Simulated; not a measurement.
## YVSe$_{2}$O: geometry relaxation (part 1 of 3)

System: YVSe$_{2}$O (10 atoms in the cell).
Method: DFT PBEsol, scalar-relativistic, plane waves, PAW, spin-polarised.

The structure derives from an entry of the Crystallography Open Database. It belongs to a series of runs on one base structure; here: La -> Y on all its sites, cell and atoms relaxed. Figures and captions count atoms from 1; the log counts them from 0 in places.

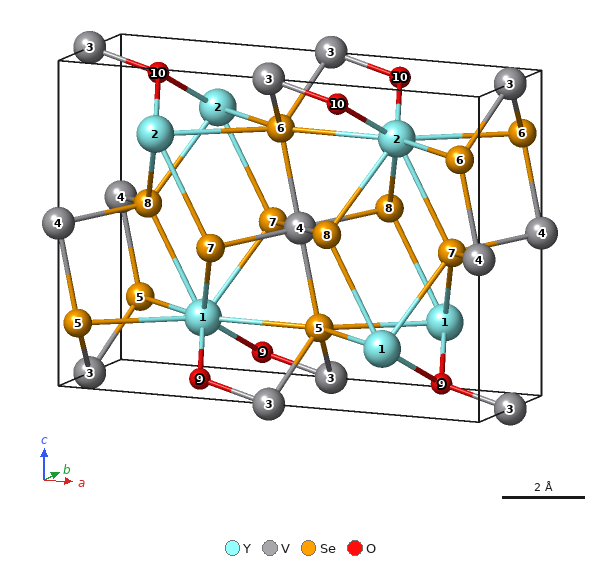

*The starting structure (ball-and-stick view of the cell 2 times as large as that of the calculation, set on its symmetry axes, seen slightly off an axis; atoms are numbered from 1 in the order of the input). An atom can appear more than once, as a periodic image.*

### The input
```yaml
crystal:
  lattice:
    - [5.6541676803, -1.9064052666, 0.0194556782]
    - [5.6541676803, 1.9064052666, 0.0194556782]
    - [0.0007711496, 0.0, 8.1475362257]
  atoms:
    - { symbol: "Y", position: [0.2303699508, 0.2303699508, 0.1997151036] }
    - { symbol: "Y", position: [0.7696300492, 0.7696300492, 0.8002848964] }
    - { symbol: V, position: [0.5, 0.5, 0.0], spin: 1.43 }
    - { symbol: V, position: [0.0, 0.0, 0.5], spin: 1.96 }
    - { symbol: Se, position: [0.9541804359, 0.9541804359, 0.198409868] }
    - { symbol: Se, position: [0.0458195641, 0.0458195641, 0.801590132] }
    - { symbol: Se, position: [0.6384210057, 0.6384210057, 0.4641555818] }
    - { symbol: Se, position: [0.3615789943, 0.3615789943, 0.5358444182] }
    - { symbol: O, position: [0.6635168757, 0.6635168757, 0.0593594508] }
    - { symbol: O, position: [0.3364831243, 0.3364831243, 0.9406405492] }
basis:
  ecutwfc: 420
kpoints:
  mp_grid: { grid: [6, 6, 4] }
hamiltonian:
  xc: pbesol
scf:
  occupations: { method: gaussian, width: 0.1 }
output:
  forces: true
  stress: true
  eigenvalues: true
  populations: true
magnetization:
  spin_polarized: true
relax:
  adjacent_minimum: "off"
  f_tol: 0.05
  max_steps: 50
  cell: { stress_tol: 0.5 }
```

Hardware: 8 threads of Arm Neoverse V1, 24 GiB of memory available, shared host.

Launched with:
```bash
dft run input.yaml --threads 8 --pin off --max-ram 14336MiB --backend cpu --events-out ev --progress --plain --runs-dir out
```

### The program's output
```
Engine: dft, aarch64-unknown-linux-gnu
Pseudopotentials: kind: paw
Pseudopotential: Y, paw, valence charge 11, recommended cutoff 420 eV (normal), Y.paw
Pseudopotential: V, paw, valence charge 13, recommended cutoff 420 eV (normal), V.paw
Pseudopotential: Se, paw, valence charge 16, recommended cutoff 420 eV (normal), Se.paw
Pseudopotential: O, paw, valence charge 6, recommended cutoff 420 eV (normal), O.paw
Functional definition: PBEsol
  exchange = pbesol_x
  correlation = pbesol_c
Crystal: 10 atoms, lattice volume = 175.647 Å³
Basis set: ecut = 420 eV, 3419 PW (Γ), exchange–correlation on 80×80×120 points (8 copies of the dense FFT grid, shifted against one another)
Bands: 77, of which v1, the nominal top of the filled ones, is band 62 counted from 1 (61 counted from 0)
Symmetry: 4 space group operations
Space group: C2/m (ITA 12), of the structure as read, at distance tolerance 5.6e-5 Å
Magnetic group: BNS 12.58 (UNI 65), of the structure as read, at distance tolerance 5.6e-5 Å
k-points: 47 of 144
Non-local potential: Y, projectors of the file, l = 0: 3, l = 1: 2, l = 2: 2, l = 3: 1
Non-local potential: V, projectors of the file, l = 0: 3, l = 1: 2, l = 2: 3, l = 3: 1
Non-local potential: Se, projectors of the file, l = 0: 2, l = 1: 2, l = 2: 3, l = 3: 1
Non-local potential: O, projectors of the file, l = 0: 2, l = 1: 2, l = 2: 1
PAW form: soft (Blöchl's): semilocal exchange-correlation on the pseudo side does not see the compensation charge
PAW frozen core: Y, regenerated for the run's functional, and the local potential with it (the file was generated under x = pbe(κ = 0.804, μ = 0.2195149727645171), c = pbe(β = 0.06672455060314922))
PAW frozen core: V, regenerated for the run's functional, and the local potential with it (the file was generated under x = pbe(κ = 0.804, μ = 0.2195149727645171), c = pbe(β = 0.06672455060314922))
PAW frozen core: Se, regenerated for the run's functional, and the local potential with it (the file was generated under x = pbe(κ = 0.804, μ = 0.2195149727645171), c = pbe(β = 0.06672455060314922))
PAW frozen core: O, regenerated for the run's functional, and the local potential with it (the file was generated under x = pbe(κ = 0.804, μ = 0.2195149727645171), c = pbe(β = 0.06672455060314922))
PAW one-centre angular grid: Y, 590 points (default); XC on 64 Gauss nodes
PAW one-centre angular grid: V, 590 points (default); XC on 64 Gauss nodes
PAW one-centre angular grid: Se, 590 points (default); XC on 64 Gauss nodes
PAW one-centre angular grid: O, 110 points (default); XC on 64 Gauss nodes
Initial density: superposition of atomic densities (chi_scale 0.1, normalization cell, long waves kept (reshape's long-wave potential 0.57 eV rms))
Starting moments: Σ|m| = 3.39 μB on 2 of 10 sites
Initial wavefunctions: pseudopotential atomic-orbital guess
Functional: x = pbesol(κ = 0.804, μ = 0.12345679012345678), c = pbesol(β = 0.046)
SCF iter   1: F=—  HF=-36194.626134 eV  |F-HF|=—  |Δ(HF+E_count)|=         —  Δρ=5.49e-2 (↑5.49e-2 ↓3.67e-2)  dr2=3.15e1  dr2_m=5.05e-1  M=3.630 μB ∫|m|=3.917 μB  β_m=0.30  ethr=3.10e-3  ⟨swp⟩=5.8  Hψ=24718  notcnv=0  defer=2
Mixer restart at iter 1: flushing history
preconditioner: auto → Kerker (q_TF=auto, 2.574 Å⁻¹)  [metal: Δε(μ)=0.008 eV  Ē_g=8.433 eV  σ=0.100 eV  W_gap=0.05  n_scr=58 (ndim 8)  ℏωp=20.2 eV  f_vac=0.000  D(μ)=3.22/eV (n_scr^D=14)]
spin=Collinear: Kerker preconditioning applied to the charge; magnetization (m = ρ↑ − ρ↓) channel mixes plain (no charge-response kernel on spin).
SCF iter   2: F=—  HF=-36193.807173 eV  |F-HF|=—  |Δ(HF+E_count)|=   8.19e-1  Δρ=3.14e-2 (↑3.14e-2 ↓1.83e-2)  dr2=1.54e1  dr2_m=2.41e-1  M=3.769 μB ∫|m|=4.013 μB  β_m=0.47  ethr=3.10e-3  ⟨swp⟩=2.5  Hψ=11554  notcnv=0  defer=793
SCF iter   3: F=—  HF=-36193.018876 eV  |F-HF|=—  |Δ(HF+E_count)|=   7.88e-1  Δρ=1.21e-2 (↑1.21e-2 ↓9.47e-3)  dr2=4.88e0  dr2_m=1.93e-2  M=3.922 μB ∫|m|=4.162 μB  β_m=0.57  ethr=3.10e-3  ⟨swp⟩=3.1  Hψ=9973  notcnv=0  defer=743
SCF iter   4: F=—  HF=-36192.345872 eV  |F-HF|=—  |Δ(HF+E_count)|=   6.73e-1  Δρ=1.08e-2 (↑1.08e-2 ↓5.14e-3)  dr2=8.55e-1  dr2_m=4.27e-2  M=3.955 μB ∫|m|=4.287 μB  β_m=0.79  ethr=3.10e-3  ⟨swp⟩=2.5  Hψ=9690  notcnv=0  defer=716
SCF iter   5: F=—  HF=-36192.482536 eV  |F-HF|=—  |Δ(HF+E_count)|=   1.37e-1  Δρ=8.44e-3 (↑8.44e-3 ↓2.33e-3)  dr2=2.31e-1  dr2_m=3.17e-2  M=3.966 μB ∫|m|=4.345 μB  β_m=0.87  ethr=6.90e-4  ⟨swp⟩=2.1  Hψ=11490  notcnv=0  defer=724
SCF iter   6: F=—  HF=-36192.484692 eV  |F-HF|=—  |Δ(HF+E_count)|=         —  Δρ=4.03e-3 (↑4.03e-3 ↓3.03e-3)  dr2=8.45e-2  dr2_m=5.54e-3  M=4.038 μB ∫|m|=4.412 μB  β_m=0.87  ethr=1.87e-4  ⟨swp⟩=2.8  Hψ=14320  notcnv=0  defer=721
Mixer restart at iter 6: flushing history
SCF iter   7: F=—  HF=-36192.519684 eV  |F-HF|=—  |Δ(HF+E_count)|=   3.50e-2  Δρ=2.60e-3 (↑2.60e-3 ↓1.03e-3)  dr2=1.59e-2  dr2_m=3.74e-3  M=4.046 μB ∫|m|=4.438 μB  β_m=0.79  ethr=6.81e-5  ⟨swp⟩=2.1  Hψ=14214  notcnv=0  defer=717
SCF iter   8: F=—  HF=-36192.514861 eV  |F-HF|=—  |Δ(HF+E_count)|=   4.82e-3  Δρ=9.46e-4 (↑9.46e-4 ↓5.74e-4)  dr2=1.67e-2  dr2_m=1.60e-4  M=4.047 μB ∫|m|=4.443 μB  β_m=0.82  ethr=1.28e-5  ⟨swp⟩=2.0  Hψ=13429  notcnv=0  defer=707
SCF iter   9: F=—  HF=-36192.513722 eV  |F-HF|=—  |Δ(HF+E_count)|=   1.14e-3  Δρ=1.10e-3 (↑1.10e-3 ↓4.58e-4)  dr2=2.40e-3  dr2_m=8.14e-4  M=4.047 μB ∫|m|=4.450 μB  β_m=0.85  ethr=1.28e-5  ⟨swp⟩=1.9  Hψ=7698  notcnv=0  defer=708
SCF iter  10: F=—  HF=-36192.514026 eV  |F-HF|=—  |Δ(HF+E_count)|=   3.04e-4  Δρ=1.20e-3 (↑1.20e-3 ↓2.44e-4)  dr2=3.07e-3  dr2_m=6.58e-4  M=4.047 μB ∫|m|=4.451 μB  β_m=0.92  ethr=1.94e-6  ⟨swp⟩=2.1  Hψ=8374  notcnv=0  defer=687
SCF iter  11: F=—  HF=-36192.513756 eV  |F-HF|=—  |Δ(HF+E_count)|=   2.70e-4  Δρ=2.90e-4 (↑2.90e-4 ↓2.25e-4)  dr2=3.05e-4  dr2_m=2.97e-5  M=4.048 μB ∫|m|=4.452 μB  β_m=0.77  ethr=1.94e-6  ⟨swp⟩=2.0  Hψ=10571  notcnv=0  defer=686
SCF iter  12: F=—  HF=-36192.513663 eV  |F-HF|=—  |Δ(HF+E_count)|=   9.36e-5  Δρ=2.60e-4 (↑2.60e-4 ↓4.57e-5)  dr2=2.63e-4  dr2_m=2.81e-5  M=4.048 μB ∫|m|=4.452 μB  β_m=0.88  ethr=2.46e-7  ⟨swp⟩=2.1  Hψ=11580  notcnv=0  defer=685
SCF iter  13: F=—  HF=-36192.513673 eV  |F-HF|=—  |Δ(HF+E_count)|=   9.96e-6  Δρ=1.18e-4 (↑1.18e-4 ↓2.01e-5)  dr2=5.44e-5  dr2_m=5.62e-6  M=4.048 μB ∫|m|=4.453 μB  β_m=0.88  ethr=2.12e-7  ⟨swp⟩=1.5  Hψ=7324  notcnv=0  defer=685
SCF iter  14: F=—  HF=-36192.513659 eV  |F-HF|=—  |Δ(HF+E_count)|=   1.37e-5  Δρ=1.71e-5 (↑1.71e-5 ↓1.02e-5)  dr2=1.83e-6  dr2_m=5.91e-8  M=4.048 μB ∫|m|=4.453 μB  β_m=0.76  ethr=4.39e-8  ⟨swp⟩=2.0  Hψ=7918  notcnv=0  defer=685
SCF iter  15: F=—  HF=-36195.098239 eV  |F-HF|=—  |Δ(HF+E_count)|=         —  Δρ=7.97e-2 (↑7.97e-2 ↓7.56e-2)  dr2=3.98e-2  dr2_m=9.71e0  M=-0.126 μB ∫|m|=3.771 μB  β_m=1.00  ethr=1.48e-9  ⟨swp⟩=2.0  Hψ=12915  notcnv=0  defer=685
Mixer restart at iter 15: flushing history
SCF iter  16: F=—  HF=-36192.450324 eV  |F-HF|=—  |Δ(HF+E_count)|=    2.65e0  Δρ=1.45e-2 (↑6.71e-3 ↓1.45e-2)  dr2=1.29e-1  dr2_m=1.74e-1  M=-0.409 μB ∫|m|=4.141 μB  β_m=0.76  ethr=4.03e-5  ⟨swp⟩=3.3  Hψ=15659  notcnv=0  defer=692
SCF iter  17: F=—  HF=-36192.425314 eV  |F-HF|=—  |Δ(HF+E_count)|=   2.50e-2  Δρ=3.04e-3 (↑3.04e-3 ↓2.27e-3)  dr2=3.37e-2  dr2_m=2.78e-3  M=-0.282 μB ∫|m|=4.160 μB  β_m=0.72  ethr=4.03e-5  ⟨swp⟩=2.6  Hψ=15027  notcnv=0  defer=713
SCF iter  18: F=—  HF=-36192.430533 eV  |F-HF|=—  |Δ(HF+E_count)|=   5.22e-3  Δρ=2.17e-3 (↑1.51e-3 ↓2.17e-3)  dr2=4.92e-3  dr2_m=4.46e-3  M=-0.375 μB ∫|m|=4.185 μB  β_m=0.76  ethr=2.72e-5  ⟨swp⟩=2.0  Hψ=13718  notcnv=0  defer=717
SCF iter  19: F=—  HF=-36192.430590 eV  |F-HF|=—  |Δ(HF+E_count)|=         —  Δρ=1.11e-3 (↑5.20e-4 ↓1.11e-3)  dr2=8.70e-4  dr2_m=9.26e-4  M=-0.357 μB ∫|m|=4.196 μB  ethr=3.97e-6  ⟨swp⟩=2.0  Hψ=10958  notcnv=0  defer=716
Mixer restart at iter 19: flushing history
SCF iter  20: F=—  HF=-36192.513659 eV  |F-HF|=—  |Δ(HF+E_count)|=         —  Δρ=3.34e-5 (↑3.34e-5 ↓4.38e-6)  dr2=4.81e-6  dr2_m=4.14e-7  M=4.048 μB ∫|m|=4.453 μB  β_m=0.76  ethr=1.48e-9  ⟨swp⟩=3.9  Hψ=19778  notcnv=0  defer=483
SCF iter  21: F=—  HF=-36192.513659 eV  |F-HF|=—  |Δ(HF+E_count)|=   4.32e-7  Δρ=4.19e-5 (↑4.19e-5 ↓6.23e-6)  dr2=3.21e-6  dr2_m=7.71e-7  M=4.048 μB ∫|m|=4.453 μB  β_m=0.56  ethr=1.48e-9  ⟨swp⟩=2.0  Hψ=14296  notcnv=0  defer=478
SCF iter  22: F=—  HF=-36192.513659 eV  |F-HF|=—  |Δ(HF+E_count)|=   1.30e-7  Δρ=2.60e-5 (↑2.60e-5 ↓3.48e-6)  dr2=1.39e-6  dr2_m=3.00e-7  M=4.048 μB ∫|m|=4.453 μB  β_m=0.78  ethr=1.48e-9  ⟨swp⟩=1.8  Hψ=7628  notcnv=0  defer=478
SCF iter  23: F=—  HF=-36192.513659 eV  |F-HF|=—  |Δ(HF+E_count)|=   2.32e-7  Δρ=1.57e-5 (↑1.57e-5 ↓1.48e-6)  dr2=7.30e-7  dr2_m=1.04e-7  M=4.048 μB ∫|m|=4.453 μB  β_m=0.89  ethr=1.12e-9  ⟨swp⟩=1.8  Hψ=7574  notcnv=0  defer=478
SCF iter  24: F=—  HF=-36192.513659 eV  |F-HF|=—  |Δ(HF+E_count)|=   3.37e-8  Δρ=4.14e-6 (↑4.14e-6 ↓9.70e-7)  dr2=8.22e-8  dr2_m=5.91e-9  M=4.048 μB ∫|m|=4.453 μB  β_m=0.83  ethr=5.89e-10  ⟨swp⟩=1.8  Hψ=7520  notcnv=0  defer=478
SCF iter  25: F=-36192.513659 eV  HF=-36192.513659 eV  |F-HF|=8.24e-9  |Δ(HF+E_count)|=   1.83e-9  Δρ=1.14e-6 (↑1.14e-6 ↓8.20e-7)  dr2=9.60e-9  dr2_m=2.30e-10  M=4.048 μB ∫|m|=4.453 μB  ethr=6.63e-11  ⟨swp⟩=7.9  Hψ=28883  notcnv=0
SCF 1 converged in 25 iterations: F = -36192.513659 eV  dr2 = 9.60e-9
  greatest PAW one-centre occupation: 1.000 electrons in one spin orbital (limit 2), on the Se atom at site 5 (counted from 0), in its partial waves of l = 2
relax step   1: F+E_penalty+E_count = -36192.51365899 eV  Δ(F+E_penalty+E_count) = +0.000e0 eV  max|allowed force component| = 8.967e-1 eV/Å  Δτ_max = 0.0000 Å  P = -2.260 GPa  Ω = 175.647 Å³  (25 SCF iters, dr2 threshold 1.00e-7 eV, accepted)
Crystal: 10 atoms, lattice volume = 163.571 Å³
Basis set: ecut = 420 eV, 3187 PW (Γ), exchange–correlation on 80×80×120 points (8 copies of the dense FFT grid, shifted against one another)
Initial density: handed on by an earlier stage of this run
Starting moments: Σ|m| = 3.39 μB on 2 of 10 sites; this step starts from the density that it was given
Initial wavefunctions: those handed on with the density
iter 1 solved again at ethr=4.71e-4 eV; its pass at ethr=3.10e-3 eV (dr2=5.84e-1 eV) is discarded
```

Cost: the PBEsol cell relaxation behind this (10 atoms in its input) needed 2.1 min on 8 threads of Arm Neoverse V1. The machine was shared, so the time is rough. The program was a development build.
